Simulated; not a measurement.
**Chlorotrimethylsilane (C₃H₉ClSi): one molecule under many settings**

Aim: run chlorotrimethylsilane (C₃H₉ClSi) under a spread of inputs, and see what each costs and gives.

The runs use an electronic-structure code, Gaussian basis; the settings change from run to run.

## Step 1: The relaxed structure

The structure was relaxed beforehand with PBE0-D4 in a triple-zeta def2 set.

SMILES `C[Si](C)(C)Cl`, 14 atoms, charge 0, spin multiplicity 1.

Atoms are counted from 1 here; the program's logs count them from 0.

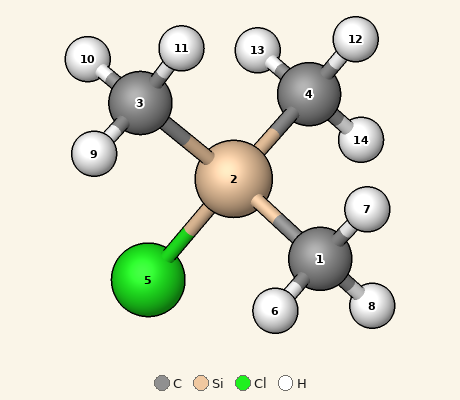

The geometry (carbon grey, silicon light orange, chlorine green, hydrogen white); atoms are numbered from 1 in the order of the file.

As a file:

```xyz
14

C    -1.6803    0.5579    0.2236
Si    0.1079    0.3076   -0.2318
C     1.2061    0.3350    1.2719
C     0.3484   -1.2492   -1.2250
Cl    0.6695    1.9053   -1.4383
H    -1.8174    1.4956    0.7666
H    -2.0293   -0.2597    0.8613
H    -2.3100    0.5867   -0.6683
H     1.0910    1.2713    1.8223
H     2.2564    0.2336    0.9901
H     0.9522   -0.4896    1.9445
H     0.0666   -2.1257   -0.6340
H     1.3920   -1.3627   -1.5263
H    -0.2662   -1.2351   -2.1277
```

## Step 2: SVWN5/def2-SVP

Options: high accuracy.

in.yaml reads:

```yaml
crystal:
  periodic: [false, false, false]
  atoms:
    - {symbol: C, position_ang: [-1.680305, 0.557865, 0.223647]}
    - {symbol: Si, position_ang: [0.107919, 0.307589, -0.231765]}
    - {symbol: C, position_ang: [1.206089, 0.335029, 1.271911]}
    - {symbol: C, position_ang: [0.348374, -1.249174, -1.224962]}
    - {symbol: Cl, position_ang: [0.669500, 1.905297, -1.438346]}
    - {symbol: H, position_ang: [-1.817411, 1.495590, 0.766555]}
    - {symbol: H, position_ang: [-2.029304, -0.259734, 0.861336]}
    - {symbol: H, position_ang: [-2.309957, 0.586697, -0.668309]}
    - {symbol: H, position_ang: [1.091003, 1.271335, 1.822330]}
    - {symbol: H, position_ang: [2.256422, 0.233634, 0.990142]}
    - {symbol: H, position_ang: [0.952156, -0.489590, 1.944545]}
    - {symbol: H, position_ang: [0.066589, -2.125706, -0.634028]}
    - {symbol: H, position_ang: [1.392005, -1.362721, -1.526316]}
    - {symbol: H, position_ang: [-0.266179, -1.235113, -2.127738]}
basis:
  gaussian: {orbitals: def2-SVP}
hamiltonian: {xc: {name: SVWN5}}
accuracy: high
```

Run with:

```
$ dft run in.yaml --threads 4 --pin off --events-out ev --progress --plain --max-ram 10444MiB
```

Output:

```text
Functional definition: SVWN5
  name "SVWN5"
  cite "Dirac, Proc. Camb. Phil. Soc. 26, 376 (1930) doi:10.1017/S0305004100016108"
  cite "Slater, Phys. Rev. 81, 385 (1951) doi:10.1103/PhysRev.81.385"
  cite "Vosko, Wilk & Nusair, Can. J. Phys. 58, 1200 (1980) doi:10.1139/p80-159"
  exchange = slater_x
  correlation = vwn5_c
2924 factors; integrals over basis functions are off by at most 8.3e-9 eV
mean field evaluation 1: about -23529.2570 eV, gradient 9.0e1 eV
mean field evaluation 2: about -23505.1599 eV, gradient 1.2e2 eV
mean field evaluation 4: about -23548.5766 eV, gradient 7.5e0 eV
mean field evaluation 8: about -23548.7205 eV, gradient 4.8e-2 eV
mean field evaluation 16: about -23548.7205 eV, gradient 5.4e-6 eV
mean field -23548.72053092 eV, -865.3995176152 hartree, gradient 6.3e-8 eV, S^2 0.000000; 0 other end points of the search recorded, 0 dependent functions left out
reference -23548.72053452 eV, -865.3995177474 hartree; 29, 29 occupied and 94, 94 virtual orbitals, 2924 factors
Total energy: -23548.72053452 eV, -865.3995177474 hartree
```

Run time: 2.2 s. Hardware: 4 threads of Arm Neoverse V2, shared host; peak memory 0.42 GiB.

## Step 3: r2SCANh/6-31G

Options: density fitting with cc-pVTZ-jkfit, the search for lower states set to light.

in.yaml: that of step 2 with these lines changed.

```diff
@@ -18,4 +18,4 @@
 basis:
-  gaussian: {orbitals: def2-SVP}
-hamiltonian: {xc: {name: SVWN5}}
-accuracy: high
+  gaussian: {orbitals: 6-31G, fitting: {mean_field: cc-pVTZ-jkfit}}
+hamiltonian: {xc: {name: r2SCANh}}
+scf: {lower_state_search: light}
```

Same command.

Output (excerpt; [...] marks lines left out):

```text
Functional definition: r2SCANh
  name "r2SCANh"
  cite "Bursch, Neugebauer, Ehlert & Grimme, J. Chem. Phys. 156, 134105 (2022) doi:10.1063/5.0086040"
  cite "Furness, Kaplan, Ning, Perdew & Sun, J. Phys. Chem. Lett. 11, 8208 (2020) doi:10.1021/acs.jpclett.0c02405"
  cite "Furness, Kaplan, Ning, Perdew & Sun, J. Phys. Chem. Lett. 11, 9248 (2020) doi:10.1021/acs.jpclett.0c03077"
  parent r2scan
[...]
749 factors; integrals over basis functions are off by at most 1.6e-3 eV
[...]
mean field -23653.83743148 eV, -869.2624924599 hartree, gradient 9.9e-6 eV, S^2 0.000000; 0 other end points of the search recorded, 0 dependent functions left out
reference -23653.83743920 eV, -869.2624927436 hartree; 29, 29 occupied and 42, 42 virtual orbitals, 749 factors
Total energy: -23653.83743920 eV, -869.2624927436 hartree
```

Run time: 1.4 s. Hardware: 4 threads of Arm Neoverse V2, shared host.

## Step 4: BLYP/STO-3G

This run has atoms shaken by 0.08 Å, density fitting with cc-pVTZ-jkfit, D3(BJ) with three-body dispersion.

in.yaml reads:

```yaml
crystal:
  periodic: [false, false, false]
  atoms:
    - {symbol: C, position_ang: [-1.652245, 0.676745, 0.367500]}
    - {symbol: Si, position_ang: [0.120715, 0.316339, -0.223372]}
    - {symbol: C, position_ang: [1.137261, 0.410894, 1.255815]}
    - {symbol: C, position_ang: [0.402549, -1.295162, -1.322319]}
    - {symbol: Cl, position_ang: [0.815363, 1.886568, -1.416754]}
    - {symbol: H, position_ang: [-1.857306, 1.532445, 0.783382]}
    - {symbol: H, position_ang: [-1.912010, -0.209637, 0.874104]}
    - {symbol: H, position_ang: [-2.214894, 0.553124, -0.674823]}
    - {symbol: H, position_ang: [1.127968, 1.248511, 1.765908]}
    - {symbol: H, position_ang: [2.397821, 0.264011, 0.941245]}
    - {symbol: H, position_ang: [0.874841, -0.363599, 1.947072]}
    - {symbol: H, position_ang: [0.013079, -2.160066, -0.619406]}
    - {symbol: H, position_ang: [1.380852, -1.393001, -1.517471]}
    - {symbol: H, position_ang: [-0.391308, -1.280742, -2.090615]}
basis:
  gaussian: {orbitals: STO-3G, fitting: {mean_field: cc-pVTZ-jkfit}}
hamiltonian: {xc: {name: BLYP}, dispersion: d3bjatm}
```

The command is unchanged.

Output:

```text
Functional definition: BLYP
  name "BLYP"
  cite "Becke, Phys. Rev. A 38, 3098 (1988) doi:10.1103/PhysRevA.38.3098"
  cite "Lee, Yang & Parr, Phys. Rev. B 37, 785 (1988) doi:10.1103/PhysRevB.37.785"
  parameter beta = 0.0042
  parameter a = 0.04918
  parameter b = 0.132
  parameter c = 0.2533
  parameter d = 0.349
  exchange = b88_x(beta = beta)
  correlation = lyp_c(a = a, b = b, c = c, d = d)
749 factors; integrals over basis functions are off by at most 8.5e-4 eV
mean field evaluation 1: about -23385.0224 eV, gradient 2.5e1 eV
mean field evaluation 2: about -23384.2518 eV, gradient 2.9e1 eV
mean field evaluation 4: about -23387.3715 eV, gradient 1.1e0 eV
mean field evaluation 8: about -23387.3750 eV, gradient 7.0e-3 eV
mean field -23387.37502949 eV, -859.4701798016 hartree, gradient 2.8e-5 eV, S^2 0.000000; 0 other end points of the search recorded, 0 dependent functions left out
reference -23387.37533045 eV, -859.4701908616 hartree; 29, 29 occupied and 13, 13 virtual orbitals, 749 factors
Total energy: -23388.10609710 eV, -859.4970460406 hartree
```

Run time: 0.45 s. Hardware: 4 threads of Arm Neoverse V2, shared host.

## Step 5: B2GP-PLYP/6-31G*

This run has density fitting with def2-universal-jkfit.

in.yaml reads:

```yaml
crystal:
  periodic: [false, false, false]
  atoms:
    - {symbol: C, position_ang: [-1.680305, 0.557865, 0.223647]}
    - {symbol: Si, position_ang: [0.107919, 0.307589, -0.231765]}
    - {symbol: C, position_ang: [1.206089, 0.335029, 1.271911]}
    - {symbol: C, position_ang: [0.348374, -1.249174, -1.224962]}
    - {symbol: Cl, position_ang: [0.669500, 1.905297, -1.438346]}
    - {symbol: H, position_ang: [-1.817411, 1.495590, 0.766555]}
    - {symbol: H, position_ang: [-2.029304, -0.259734, 0.861336]}
    - {symbol: H, position_ang: [-2.309957, 0.586697, -0.668309]}
    - {symbol: H, position_ang: [1.091003, 1.271335, 1.822330]}
    - {symbol: H, position_ang: [2.256422, 0.233634, 0.990142]}
    - {symbol: H, position_ang: [0.952156, -0.489590, 1.944545]}
    - {symbol: H, position_ang: [0.066589, -2.125706, -0.634028]}
    - {symbol: H, position_ang: [1.392005, -1.362721, -1.526316]}
    - {symbol: H, position_ang: [-0.266179, -1.235113, -2.127738]}
basis:
  gaussian: {orbitals: "6-31G*", fitting: {mean_field: def2-universal-jkfit}}
hamiltonian: {xc: {name: B2GP-PLYP}}
```

Same command.

Output (excerpt; [...] marks lines left out):

```text
Functional definition: B2GP-PLYP
  name "B2GP-PLYP"
  cite "Karton, Tarnopolsky, Lamère, Schatz & Martin, J. Phys. Chem. A 112, 12868 (2008) doi:10.1021/jp801805p"
  cite "Becke, Phys. Rev. A 38, 3098 (1988) doi:10.1103/PhysRevA.38.3098"
  cite "Lee, Yang & Parr, Phys. Rev. B 37, 785 (1988) doi:10.1103/PhysRevB.37.785"
[...]
643 factors; integrals over basis functions are off by at most 7.6e-2 eV
[...]
mean field -23637.29927817 eV, -868.6547265358 hartree, gradient 1.4e-6 eV, S^2 0.000000; 0 other end points of the search recorded, 0 dependent functions left out
13 core orbitals not correlated: weight in the atoms' cores, before any rotation towards them, 1.000 or more for the frozen orbitals, at most 0.000 for the correlated occupied ones
reference -23637.29938668 eV, -868.6547305234 hartree; 16, 16 occupied and 72, 72 virtual orbitals, 643 factors
second order -19.00753035 eV of doubles, -0.00000000 eV of singles
Total energy: -23644.14209760 eV, -868.9061955118 hartree
```

Wall time 1.2 s (4 threads of Arm Neoverse V2, shared host).

## Step 6: rPW86-PBE/aug-cc-pVDZ

Options: multiplicity 3, a point charge of 0.50 e beside it, rVV10 dispersion.

in.yaml: that of step 5 with these lines changed.

```diff
@@ -18,3 +18,4 @@
 basis:
-  gaussian: {orbitals: "6-31G*", fitting: {mean_field: def2-universal-jkfit}}
-hamiltonian: {xc: {name: B2GP-PLYP}}
+  gaussian: {orbitals: aug-cc-pVDZ, point_charges: [{charge: 0.50, position_ang: [7.108, 0.215, 0.961]}]}
+magnetization: {spin_polarized: true, initial_magnetization: 2}
+hamiltonian: {xc: {name: rPW86-PBE}, dispersion: rvv10}
```

Launched as before.

Output (excerpt; [...] marks lines left out):

```text
Functional definition: rPW86-PBE+rVV10
  name "rPW86-PBE+rVV10"
  cite "Murray, Lee & Langreth, J. Chem. Theory Comput. 5, 2754 (2009) doi:10.1021/ct900365q"
  cite "Perdew, Burke & Ernzerhof, Phys. Rev. Lett. 77, 3865 (1996) doi:10.1103/PhysRevLett.77.3865"
  cite "Vydrov & Van Voorhis, J. Chem. Phys. 133, 244103 (2010) doi:10.1063/1.3521275"
  cite "Sabatini, Gorni & de Gironcoli, Phys. Rev. B 87, 041108(R) (2013) doi:10.1103/PhysRevB.87.041108"
  parent "pbe"
[...]
1942 factors; their error is unknown
[...]
mean field -23674.84064343 eV, -870.0343462628 hartree, gradient 3.9e-6 eV, S^2 2.001875; 8 other end points of the search recorded, 0 dependent functions left out
reference -23674.84078606 eV, -870.0343515043 hartree; 30, 28 occupied and 174, 176 virtual orbitals, 1942 factors
Total energy: -23674.84078606 eV, -870.0343515043 hartree
```

Run time: 73 s. Hardware: 4 threads of Arm Neoverse V2, shared host; peak memory 1.2 GiB.

⟨S²⟩ 2.002.

(Part 1 of 2 ends here.)
